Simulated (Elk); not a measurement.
# AgCl: ε₂ on two meshes of k-points

AgCl, cubic, space group Fm3̄m (No. 225); a = 5.545 Å. Two runs with PBEsol in Elk differ in the mesh of k-points alone. The plot shows ε₂, with Lorentzian lines of 0.20 eV full width.

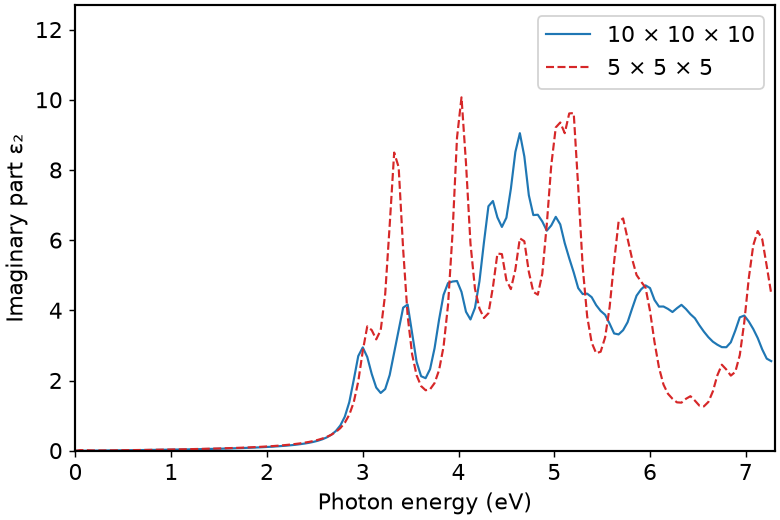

The two curves differ by up to 57 % of the tallest peak. The coarse mesh has peaks at 3.3, 4.0, 5.2 and 5.7 eV where the fine one gives less than two thirds of the height. With few points each transition shows as a line of its own, so such peaks belong largely to the sampling, not to the crystal. The finer curve still shows ripples too, so it isn't settled either. The dielectric constant ε∞ is less sensitive: 5.57 on the coarse mesh and 5.37 on the fine one.

Values given without a source come from calculations.

Measured cost of this study's runs, whether or not they are used above (Elk, PBEsol, LAPW, AgCl, 2 atoms), all on 4 threads of Intel Xeon 6975P-C (Granite Rapids), shared host:

| run | k-mesh | wall time |
| --- | --- | --- |
| SCF | 10×10×10 | 6.6 s |
| independent-particle spectrum | 10×10×10 | 0.97 s |
| SCF | 5×5×5 | 3.5 s |
| independent-particle spectrum | 5×5×5 | 0.35 s |

Each time is that of one step. Some steps read the files of earlier runs, which need not all be listed here.
